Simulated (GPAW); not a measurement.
System: rocksalt RbBr, space group Fm-3m, 2 atoms in the primitive cell; cubic a = 6.854 Å. Run without spin-orbit coupling: LDA, the program's PAW data sets (release 1.2.1) made for this functional, 7×7×7 k mesh, 600 eV cutoff, Gaussian smearing of 0.02 eV (GPAW 26.7.0). Run with it: LDA, the program's PAW data sets (release 1.2.1) made for this functional, 3×3×3 k mesh, 600 eV cutoff, Fermi-Dirac smearing of 0.05 eV (GPAW). Neither carries moments.

Without spin-orbit coupling the direct gap is 3.95 eV at Γ.

Question: What does spin-orbit coupling change near the gap?

Answer: The threefold valence top at Γ (six states with spin) splits into a fourfold level on top and a twofold one 0.54 eV below it, the split-off level. The direct gap goes from 3.95 to 3.77 eV at Γ. A third of the splitting is 0.18 eV, which accounts for the change at Γ: the fourfold level rises by about that much.

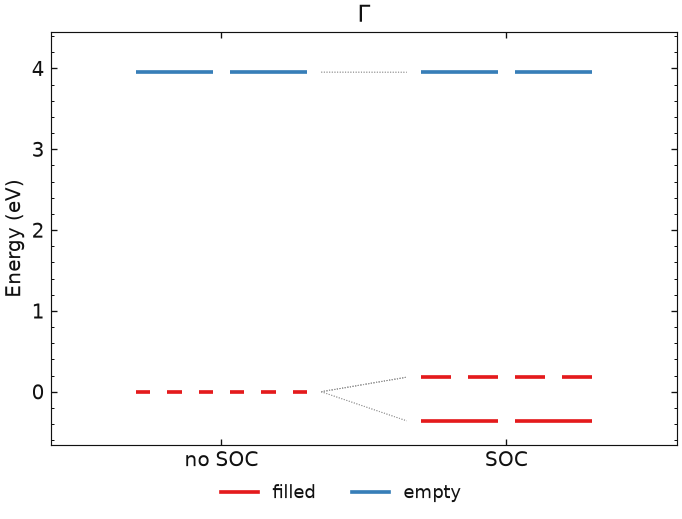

Levels at Γ, each bar one state with spin counted. Zero is the valence top without spin-orbit coupling, and the two sets are aligned on the mean of the six top valence states at Γ.

LDA, GGA and most meta-GGA functionals understate gaps. with SOC: the k mesh is coarse, so the values aren't converged. with SOC: this program's spin-orbit splittings come out too wide for heavy elements.

Wall times with 2 atoms in the input: LDA single point, 16 s on one thread of Arm Neoverse V1; LDA band structure with spin-orbit coupling, 2.3 min on 4 MPI ranks of Arm Neoverse V2. This isn't a like-for-like benchmark. The hosts were shared with other jobs, which can slow a run.
